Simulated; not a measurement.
# Bands of LaI₂ along high-symmetry lines

Two layers of LaI₂; a = 3.864 Å in the plane. These bands were calculated with the PBEsol+U functional and spin–orbit coupling (a plane-wave cutoff of 420 eV and 8 × 8 × 1 k-points). Zero is the Fermi level.

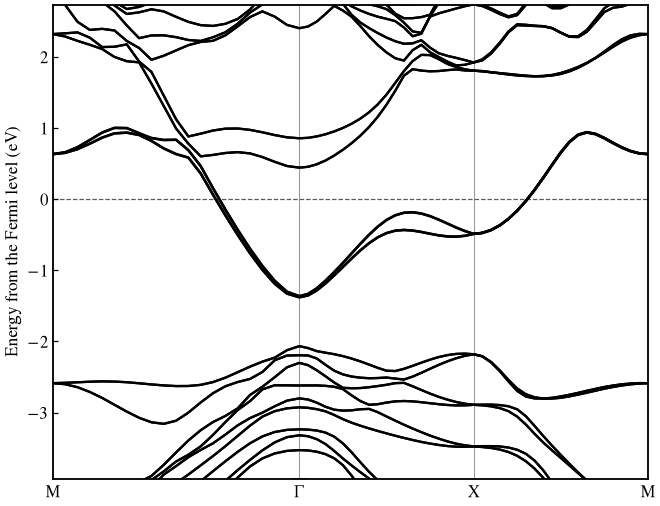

There is no gap: two bands pass through the Fermi level on the path, each holding both spins. The lowest of them runs from −1.38 eV at Γ to 0.94 eV between M and X (about 35 % of the way from M). Another, higher up, runs from −1.36 eV at Γ to 1.00 eV between M and Γ (about 25 % of the way from M).

The run (SCF and bands, PBEsol+U, spin-orbit, LaI2, 6 atoms, k-mesh 8×8×1, cutoff 420 eV) took 4.4 min on 4 threads of AMD EPYC 9R14 (Zen 4), shared host.
